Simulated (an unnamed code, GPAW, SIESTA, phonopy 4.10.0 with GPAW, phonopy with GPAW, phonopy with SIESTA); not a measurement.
Below: the vibrational modes at Γ of SiC (Moissanite 3C), space group F-43m.

Method: DFT LDA, scalar-relativistic, plane waves, GPAW PAW setups (phonopy 4.10.0 with GPAW 26.7.0). Run with cutoff 600 eV, smearing width 0.01 eV, 10×10×10 k-mesh, own relaxed cell on, 1×1×1 supercell, displacement 0.02 Å, n displaced cells 2.

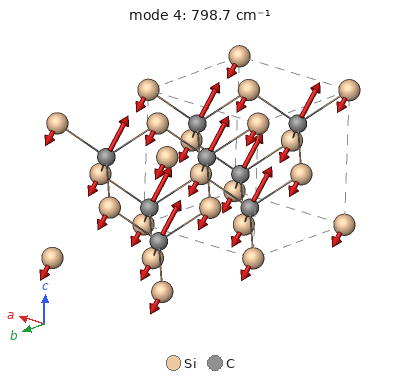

Displacement patterns of mode 4 at Γ; arrows are exaggerated. Bonds to atoms that aren't drawn are left out. 1×2×1 conventional cells are drawn. Some periodic images of atoms are drawn too.

What are the main numbers here, and why do they look so?

2 atoms give 6 modes, of which three are translations at zero and 3 are optical. In the optical mode the centre of mass rests, so C takes the share M(Si)/(M(C) + M(Si)) = 70 % of the kinetic energy. The highest mode in this list at Γ, 798.7 cm⁻¹, is mostly motion of C (70 % of the kinetic energy).

No LO-TO term; unit eigenvectors of the mass-weighted matrix. The modes at Γ (shares of kinetic energy by element, %):

| mode | frequency (cm⁻¹) | symmetry | Si % | C % |
| --- | --- | --- | --- | --- |
| 1 | 0.0 | T2 | 70 | 30 |
| 2 | 0.0 | T2 | 70 | 30 |
| 3 | 0.0 | T2 | 70 | 30 |
| 4 | 798.7 | T2 | 30 | 70 |
| 5 | 798.7 | T2 | 30 | 70 |
| 6 | 798.7 | T2 | 30 | 70 |

Cost of the run (GPAW, forces on displaced supercells, LDA, SiC, 2 atoms, k-mesh 10×10×10, supercell 1×1×1): 27 s of wall time on 4 MPI ranks of AMD EPYC 7R43 (Zen 3), shared host.

[Hosts, paths, dates, database ids (printed as entryN), source tags and the programs' standing remarks are cut or masked in the printed files.]
